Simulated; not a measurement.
# Where O_i (6-fold void) puts its levels in the gap of ZrO2 (P2_1/c)

Charge states of O_i (6-fold void) in ZrO2 (P2_1/c), set against the band edges. Model: a cell of 96 host atoms with 1 O put in.

Main program and level: unnamed code; place-levels on r2SCAN runs: charge-transition levels and formation energies with image-charge correction and potential alignment at the atomic sites; PAW set soft_1.

**1. Set-up**

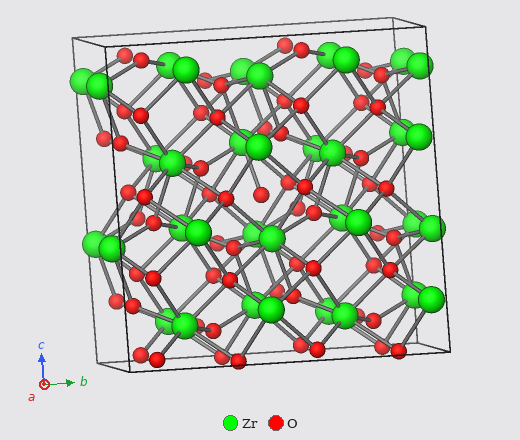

The cell as given, slightly off an axis (zirconium green, oxygen red). Some periodic images of atoms are drawn too.

The cell holds 97 atoms: 32 Zr and 65 O. Cell: a = 10.304 Å, b = 10.454 Å, c = 10.658 Å, α = 90.0°, β = 99.4°, γ = 90.0°. It derives from ZrO2 (space group P2_1/c). Nearest the centre at fractional (0.435, 0.018, 0.234): O97 at 0.00 Å, Zr25 at 2.03 Å, O54 at 2.03 Å, O36 at 2.03 Å, O9 at 2.03 Å, O35 at 2.17 Å, O53 at 2.21 Å, O32 at 2.62 Å.

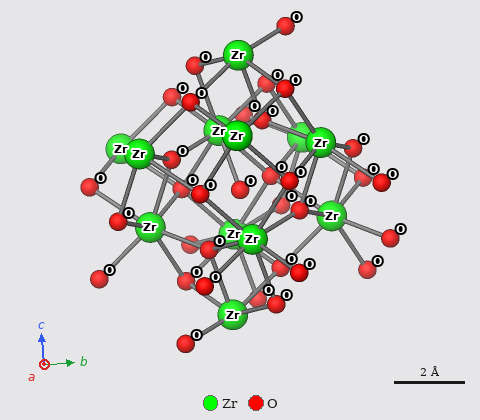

The atoms within 5 Å of the centre.

The host's dielectric constants go in as inputs: principal values (4.99, 5.46, 5.48) for the electrons alone, principal values (17.55, 22.75, 24.92) with the ions, computed on the host (DFPT, PBEsol, on the r2SCAN cell), and a cell off the functional's own equilibrium shifts the ionic part.

The cell's shortest repeat is 10.3 Å.

**2. The runs of each charge state**

Levels follow from differences of total energies between charge states, each relaxed by itself.

Each atom starts 0.05 Å or so off its site in a random direction. Forces are taken at one point at (¼, ¼, ¼). The cell holds 2 electrons more than the neutral one, with a uniform background that keeps it neutral on the whole.

The sampling was tested on the host first: at the k-points planned (1x1x1 shifted 0.25 0.25 0.25) its energy lies 0.000 eV an atom from the dense-mesh value, under the bound of 0.02 eV set for this test; that bounds the host's error, not the defect's.

One state's input; the others differ in charge, spin, start and seed, and in occupations where the table says so.

qm2.relax/input.yaml reads:

```yaml
crystal:
  lattice:
    - [10.30448712, 0.0, 0.00352834]
    - [0.0, 10.45403705, 0.0]
    - [-1.74354127, 0.0, 10.51483505]
  atoms:
    - { symbol: Zr, position: [0.36192815, 0.47894413, 0.39512011] }
    - { symbol: Zr, position: [0.36192815, 0.27105587, 0.14512011] }
[... 1 atom line left out ...]
    - { symbol: Zr, position: [0.13807185, 0.02105587, 0.10487989] }
[... 2 atom lines left out ...]
    - { symbol: O, position: [0.27519842, 0.12868602, 0.01104655] }
[... 1 atom line left out ...]
    - { symbol: O, position: [0.27519842, 0.12131398, 0.26104655] }
[... 1 atom line left out ...]
    - { symbol: O, position: [0.4653976, 0.33315554, 0.32798761] }
[... 13 atom lines left out ...]
    - { symbol: Zr, position: [0.36192815, 0.97894413, 0.39512011] }
    - { symbol: Zr, position: [0.36192815, 0.77105587, 0.14512011] }
[... 5 atom lines left out ...]
    - { symbol: O, position: [0.22480158, 0.87868602, 0.23895345] }
[... 2 atom lines left out ...]
    - { symbol: O, position: [0.4653976, 0.83315554, 0.32798761] }
    - { symbol: O, position: [0.4653976, 0.91684446, 0.07798761] }
    - { symbol: Zr, position: [0.36192815, 0.97894413, 0.89512011] }
[... 8 atom lines left out ...]
    - { symbol: O, position: [0.22480158, 0.87131398, 0.98895345] }
[... 4 atom lines left out ...]
    - { symbol: Zr, position: [0.63807185, 0.22894413, 0.35487989] }
    - { symbol: Zr, position: [0.63807185, 0.02105587, 0.10487989] }
    - { symbol: O, position: [0.5346024, 0.08315554, 0.42201239] }
    - { symbol: O, position: [0.5346024, 0.16684446, 0.17201239] }
[... 2 atom lines left out ...]
    - { symbol: O, position: [0.77519842, 0.12131398, 0.26104655] }
[... 7 atom lines left out ...]
    - { symbol: O, position: [0.5346024, 0.08315554, 0.92201239] }
[... 14 atom lines left out ...]
    - { symbol: O, position: [0.72480158, 0.87868602, 0.23895345] }
[... 16 atom lines left out ...]
    - { symbol: O, position: [0.435378, 0.017799, 0.233722] }
  host:
    repeats: [2, 2, 2]
    atoms:
      - { symbol: Zr, position: [0.7238563, 0.95788826, 0.79024022] }
      - { symbol: Zr, position: [0.7238563, 0.54211174, 0.29024022] }
      # ... 10 more atoms of the perfect host
total_charge: -2
basis:
  ecutwfc: 500
  xc_grid: 2
hamiltonian:
  xc: r2scan
  pseudopotentials: { kind: paw, paw: { folder: soft_1 } }
kpoints:
  mp_grid: { grid: [1, 1, 1], shift: [0.25, 0.25, 0.25] }
scf:
  occupations: { method: fixed }
  max_iter: 80
output:
  forces: true
  charged_corrections:
    epsilon: [[5.41, 0.0, 0.17], [0.0, 5.46, 0.0], [0.17, 0.0, 5.06]]
    static_epsilon: [[24.57, 0.0, 1.56], [0.0, 22.75, 0.0], [1.56, 0.0, 17.9]]
    defect_position: [0.435378, 0.017799, 0.233722]
relax:
  f_tol: 0.02
  max_steps: 80
  random_displacement: { amplitude: 0.05, seed: 7791 }
checkpoint:
  write: "../qm2.relax.run"
  compress: false
  write_wavefunctions: true
  write_every: 100000
```

The run is started by

```bash
dft run input.yaml --threads 6 --pin off --max-ram 37683MiB --backend cuda --events-out ev --progress --plain --runs-dir out
```

The relaxed structure is kept and the sampling changed to a 2×2×2 shifted mesh.

The run of this state that the levels use, under r2SCAN:

qm2.point/input.yaml reads:

```yaml
crystal:
  checkpoint: "../qm2.relax.run"
  host: checkpoint
total_charge: -2
basis:
  ecutwfc: 500
  xc_grid: 2
hamiltonian:
  xc: r2scan
  pseudopotentials: { kind: paw, paw: { folder: soft_1 } }
kpoints:
  mp_grid: { grid: [2, 2, 2], shift: [0.5, 0.5, 0.5] }
scf:
  occupations: { method: fermi_dirac, width: 0.01 }
  max_iter: 80
output:
  forces: true
  eigenvalues: true
  charged_corrections:
    epsilon: [[5.41, 0.0, 0.17], [0.0, 5.46, 0.0], [0.17, 0.0, 5.06]]
    static_epsilon: [[24.57, 0.0, 1.56], [0.0, 22.75, 0.0], [1.56, 0.0, 17.9]]
    defect_position: [0.435378, 0.017799, 0.233722]
  eigenstates: { localisation: true }
  populations: true
checkpoint:
  read: "../qm2.relax.run"
  write: "../qm2.point.run"
  compress: false
  write_wavefunctions: false
  write_every: 100000
```

Relaxations under r2SCAN at one point at (¼, ¼, ¼); times on 1 × NVIDIA H100 80GB HBM3 with 6 threads of AMD EPYC 7R13 (Zen 3), shared host:

```csv
charge,moment (μB),occupations,outcome,steps,largest displacement against the far atoms (Å),time
−2,0,fixed,converged,10,1.03,22 s
−2,2,fixed,converged,11,0.70,35 s
−1,1,fixed,converged,11,0.71,34 s
0,0,fixed,converged,17,1.32,30 s
0,2,fixed,converged,8,0.68,28 s
+1,1,fixed,converged,14,0.76,41 s
```

Single points under r2SCAN at a 2×2×2 shifted mesh; times on 1 × NVIDIA H100 80GB HBM3 with 6 threads of AMD EPYC 7R13 (Zen 3), shared host:

| charge | moment (μB) | occupations | outcome | time |
| --- | --- | --- | --- | --- |
| −2 | 0 | fermi-dirac | converged | 12 s |
| −2 | 2 | fermi-dirac | converged | 31 s |
| −1 | 1 | fermi-dirac | converged | 29 s |
| 0 | 0 | fermi-dirac | converged | 12 s |
| 0 | 2 | fermi-dirac | converged | 33 s |
| +1 | 1 | fermi-dirac | converged | 30 s |

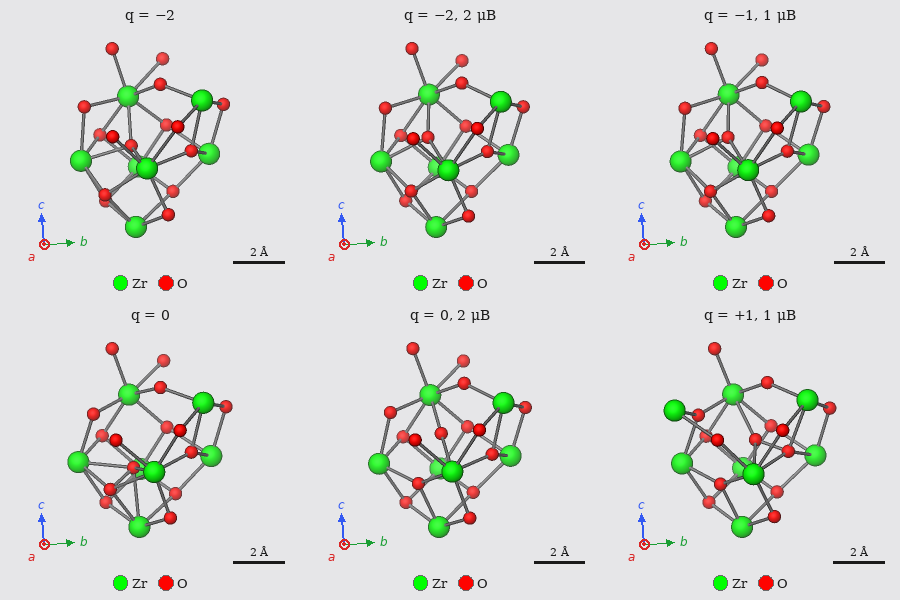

The structures near the centre after relaxation with r2SCAN, by charge.

Distances (Å) from O97 to the nearest atoms after relaxation with r2SCAN:

```
charge  moment (μB)       1.       2.       3.       4.       5.       6.
    −2            0  Zr 2.08  Zr 2.13  Zr 2.19   O 2.37   O 2.42   O 2.54
    −2            2   O 2.08  Zr 2.11  Zr 2.22   O 2.33  Zr 2.33   O 2.53
    −1            1   O 2.08  Zr 2.11  Zr 2.23  Zr 2.31   O 2.34   O 2.52
     0            0   O 1.47  Zr 2.20  Zr 2.30  Zr 2.42   O 2.51   O 2.57
     0            2   O 2.20   O 2.21   O 2.23   O 2.23  Zr 2.23  Zr 2.23
    +1            1   O 1.39  Zr 2.18   O 2.25   O 2.32   O 2.50  Zr 2.56
```

**3. place-levels, r2SCAN**

A charged cell interacts with its images and the background, and its potential has another zero than the host's. place-levels removes the first by a point-charge model, screened by the static dielectric constant since the ions have relaxed around the charge, and the second by comparing potentials at atoms far from the defect.

The host is a run of the defect-free crystal in the same cutoffs, grids and k-points, so that basis and sampling errors cancel in part in the differences. The host is run in a cell of 12 atoms on a matching mesh. Its band edges are searched through the zone by a band path, so the gap is smaller than, or equal to, that on the mesh. Chemical potentials are energies per atom of O (O2 molecule), run with the same functional and cutoff.

levels.point.yaml reads:

```yaml
host:
  run: host.point.run
states: [qm2.point.run, qm2_M2.point.run, qm1_M1.point.run, q0.point.run, q0_M2.point.run, qp1_M1.point.run]
geometry_from:
  qm2.point.run: qm2.relax.run
  qm2_M2.point.run: qm2_M2.relax.run
  qm1_M1.point.run: qm1_M1.relax.run
  q0.point.run: q0.relax.run
  q0_M2.point.run: q0_M2.relax.run
  qp1_M1.point.run: qp1_M1.relax.run
  host.point.run: host.relax.run
chemical_potentials:
  O:
    energy: -565.989614
    dataset: <sha256 of the dataset>
epsilon:
  - [5.41, 0.0, 0.17]
  - [0.0, 5.46, 0.0]
  - [0.17, 0.0, 5.06]
static_epsilon:
  - [24.57, 0.0, 1.56]
  - [0.0, 22.75, 0.0]
  - [1.56, 0.0, 17.9]
vertical:
  - { from: qm2.point.run, to: qm2.point_neutral.run }
  - { from: qm2_M2.point.run, to: qm2_M2.point_neutral.run }
  - { from: qm1_M1.point.run, to: qm1_M1.point_neutral.run }
  - { from: qp1_M1.point.run, to: qp1_M1.point_neutral.run }
```

The run is started by

```bash
dft place-levels levels.point.yaml -- --threads 6 --pin off --max-ram 37683MiB
```

Numbers of over 12 decimals in the logs are rounded to 6 here.

The program printed:

```text
[... repeated set-up lines and file paths are left out, and long positions are rounded to six places ...]
(+1/0) 0.356 eV above the valence edge, 3.803 eV under the conduction edge
(0/-1) 2.003 eV above the valence edge, 2.156 eV under the conduction edge; not on the lower envelope
(-1/-2) 1.237 eV above the valence edge, 2.922 eV under the conduction edge; not on the lower envelope
(0/-2) 1.620 eV above the valence edge, 2.539 eV under the conduction edge: charges between them are lowest nowhere
formation energy of charge +1: +1.097 eV with the Fermi level at the valence edge
formation energy of charge 0: +1.453 eV with the Fermi level at the valence edge
formation energy of charge -1: +3.455 eV with the Fermi level at the valence edge
formation energy of charge -2: +4.692 eV with the Fermi level at the valence edge
vertical -2 to 0: no energy, since no alignment is typed
  the change from vertical[0].from (qm2.point.run) to vertical[0].to (qm2.point_neutral.run): by its potential at epsilon [[5.41, 0, 0.17], [0, 5.46, 0], [0.17, 0, 5.06]] it stands at 0.433 0.903 0.192, with an rms radius of about 5.1 Å (3.0 2.8 2.9 Å across [...]
vertical -2 to 0: no energy, since no alignment is typed
  the change from vertical[1].from (qm2_M2.point.run) to vertical[1].to (qm2_M2.point_neutral.run): by its spins about the atoms it stands at 0.463 0.895 0.312, with an rms radius of about 3.9 Å (2.0 2.4 2.3 Å across the planes of the cell's vectors); [...]
vertical -1 to 0: no energy, since no alignment is typed
  the change from vertical[2].from (qm1_M1.point.run) to vertical[2].to (qm1_M1.point_neutral.run): by its spins about the atoms it stands at 0.464 0.902 0.276, with an rms radius of about 1.8 Å (0.7 1.3 1.0 Å across the planes of the cell's vectors); [...]
vertical +1 to 0: no energy, since no alignment is typed
  the change from vertical[3].from (qp1_M1.point.run) to vertical[3].to (qp1_M1.point_neutral.run): by its potential at epsilon [[5.41, 0, 0.17], [0, 5.46, 0], [0.17, 0, 5.06]] it stands at 0.509 0.045 0.190, with an rms radius of about 1.4 Å (0.0 0.8 1.2 Å [...]
  edges by r2scan, gap 4.159 eV; the host is sampled to repeats of 27.12 Å
  the defect's cells are sampled to repeats of 27.12 Å, like sampling
  charge +1: -171399.1842 eV with its correction of +0.171 eV, at epsilon [[24.57, 0, 1.56], [0, 22.75, 0], [1.56, 0, 17.9]], aligned at sites: +0.0805 eV, mean over 51 atomic sites at or beyond 5.15 Å from the defect at [0.4354, 0.0178, 0.2337], with [...]
  charge 0: +0.000 eV for its dipole among its images, +0.000 omitted
  charge -1: -171376.7763 eV with its correction of -0.012 eV, at epsilon [[24.57, 0, 1.56], [0, 22.75, 0], [1.56, 0, 17.9]], aligned at sites: +0.1022 eV, mean over 51 atomic sites at or beyond 5.15 Å from the defect at [0.4354, 0.0178, 0.2337], with [...]
  charge -2: -171365.5149 eV with its correction of +0.103 eV, at epsilon [[24.57, 0, 1.56], [0, 22.75, 0], [1.56, 0, 17.9]], aligned at sites: +0.1292 eV, mean over 51 atomic sites at or beyond 5.15 Å from the defect at [0.4354, 0.0178, 0.2337], with [...]
  charge 0: states[4] (q0_M2.point.run) stands 1.030 eV higher, with a moment of 2.00 μB against 0.00
  charge -2: states[1] (qm2_M2.point.run) stands 3.171 eV higher, with a moment of 2.00 μB against 0.00
  of states[5] (qp1_M1.point.run): its displacements don't fall off away from the defect: farther atoms stand 0.026 Å off the host's places. [...]
  of states[3] (q0.point.run): its displacements don't fall off away from the defect: farther atoms stand 0.012 Å off the host's places. [...]
  of states[2] (qm1_M1.point.run): its displacements don't fall off away from the defect: farther atoms stand 0.027 Å off the host's places. [...]
  of states[0] (qm2.point.run): it parts from the run at its places by a charge that spreads by about 3 Å along one vector (1.8 Å or more is wide), by its potential at epsilon [[5.41, 0, 0.17], [0, 5.46, 0], [0.17, 0, 5.06]], taken for that of held ions (one [...]
  of states[4] (q0_M2.point.run): stability_check_not_made
  of states[1] (qm2_M2.point.run): it parts from the run at its places by a charge that spreads by about 2.4 Å along one vector (1.8 Å or more is wide), by the spins about the atoms, where the cell does not tell a trapped carrier from a band state. [...]
  of vertical[0].from (qm2.point.run): its displacements don't fall off away from the defect: farther atoms stand 0.037 Å off the host's places. [...]
  vertical[0].to (qm2.point_neutral.run): levels filled in part (TS 0.017 eV): its energy is of no whole electron's
  of vertical[0].to (qm2.point_neutral.run): its displacements don't fall off away from the defect: farther atoms stand 0.037 Å off the host's places. [...]
  of vertical[1].from (qm2_M2.point.run): its moments are held at its close (magnetization.spin_locking), by a field of 1.070 eV a Bohr magneton, and its energy and levels are of the state that this holds: a run that lets them go can end lower; [...]
  vertical[1].to (qm2_M2.point_neutral.run): levels filled in part (TS 0.003 eV): its energy is of no whole electron's
  of vertical[2].from (qm1_M1.point.run): its displacements don't fall off away from the defect: farther atoms stand 0.027 Å off the host's places. [...]
  vertical[2].to (qm1_M1.point_neutral.run): levels filled in part (TS 0.004 eV): its energy is of no whole electron's
  of vertical[2].to (qm1_M1.point_neutral.run): its displacements don't fall off away from the defect: farther atoms stand 0.027 Å off the host's places. [...]
  of vertical[3].from (qp1_M1.point.run): its displacements don't fall off away from the defect: farther atoms stand 0.026 Å off the host's places. [...]
  of vertical[3].to (qp1_M1.point_neutral.run): its displacements don't fall off away from the defect: farther atoms stand 0.026 Å off the host's places. [...]
```

Run time: 0.72 s. Hardware: 6 threads of AMD EPYC 7R13 (Zen 3), shared host.

Under r2SCAN the gap is 4.16 eV, (+1/0) 0.36, (0/−1) 2.00, (−1/−2) 1.24 eV; the steps are inverted, so the lowest state changes at (0/−2) 1.62 eV.

Levels between the charges placed, in eV above the valence top:

```
        gap (eV)  (+1/0)  (0/−1)  (−1/−2)
r2SCAN      4.16    0.36    2.00     1.24
```

Corrections by state:

| charge | moment (μB) | image terms and alignment (eV) | band filling (eV) | ε used | over the lowest of its charge, as the program ranks them, band filling apart (eV) |
| --- | --- | --- | --- | --- | --- |
| +1 | 1.0 | 0.171 | - | principal values (17.55, 22.75, 24.92) | 0.000 |
| 0 | 0.0 | 0.000 | - | - | 0.000 |
| −1 | 1.0 | -0.012 | - | principal values (17.55, 22.75, 24.92) | 0.000 |
| −2 | 0.0 | 0.103 | - | principal values (17.55, 22.75, 24.92) | 0.000 |
| 0 | 2.0 | 0.000 | - | - | 1.030 |
| −2 | 2.0 | 0.044 | - | principal values (17.55, 22.75, 24.92) | 3.171 |

The charged structures listed were also run neutral, and place-levels reads from each pair, by the potential or the spins, how wide the charge is by which they differ; that can be the carrier of either run.

| charge | rms radius (Å) | spread where it is widest against the cell (Å) | wide from (Å) | reading |
| --- | --- | --- | --- | --- |
| +1 | 1.4 | 1.17 | 1.82 | narrow |
| −1 | 1.8 | 1.33 | 1.81 | narrow |
| −2 | 5.1 | 3.01 | 1.76 | wide |

The neutral runs of these pairs need not share the spin of the lowest neutral state, and very wide values only mean spread over the cell.

From the program's caveats on the states, each cut to its opening words:

- charge +1 (1 μB): its displacements don't fall off away from the defect: farther atoms stand 0.026 Å off the host's places
- charge +1 (1 μB), −1 (1 μB), 0 (2 μB), −2 (2 μB): flagged: stability check not made
- charge 0: its displacements don't fall off away from the defect: farther atoms stand 0.012 Å off the host's places
- charge −1 (1 μB): its displacements don't fall off away from the defect: farther atoms stand 0.027 Å off the host's places
- charge −2: it parts from the run at its places by a charge that spreads by about 3 Å along one vector (1.8 Å or more is wide), by its potential at epsilon [[5.41, 0, [...]
- charge −2: its alignment with the host at atomic sites is doubtful: the mean over the far sites moves by -0.0554 eV from their farther parts to their nearer, more than [...]
- charge −2: its displacements don't fall off away from the defect: farther atoms stand 0.037 Å off the host's places
- charge −2 (2 μB): it parts from the run at its places by a charge that spreads by about 2.4 Å along one vector (1.8 Å or more is wide), by the spins about the atoms, where the [...]
- charge −2 (2 μB): its moments are held at its close (magnetization.spin_locking), by a field of 1.070 eV a Bohr magneton, and its energy and levels are of the state that this [...]

Chemical potentials of the elements' reference phases, run alike. Formation energy by charge state (elemental references; gap 4.16 eV):

```csv
charge,at valence top (eV),at conduction bottom (eV),correction included (eV)
+1,1.10,5.26,0.17
0,1.45,1.45,0.00
−1,3.46,-0.70,-0.01
−2,4.69,-3.62,0.10
```

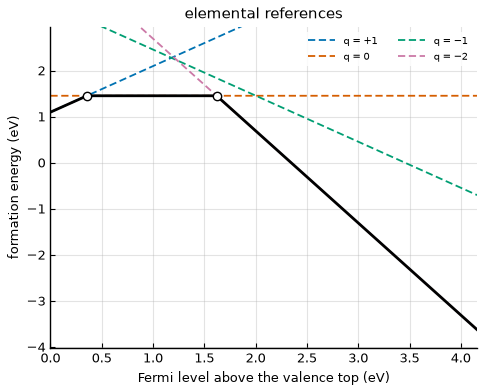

Formation energy against Fermi level; the thick line follows the lowest charge state and circles mark the transition levels.

(Part 1 of 2 ends here.)

[Logs are printed without paths, hosts, clocks, repeated set-up lines and the standing remarks that a program may print on its own settings, such as how far it seeks lower states.]

[Hosts, paths, dates, database ids (printed as entryN), source tags and the programs' standing remarks are cut or masked in the printed files.]

[Where a table of states has a column of steps, it counts the stored structures, which are thinned; the runs took as many ionic steps or more.]

[A defect's name tells the site on which it was built; relaxed atoms can leave that site.]

[For some hosts the program warned that the k-mesh of the response run may be too coarse for force constants and the static dielectric constant; such warnings are not shown here.]
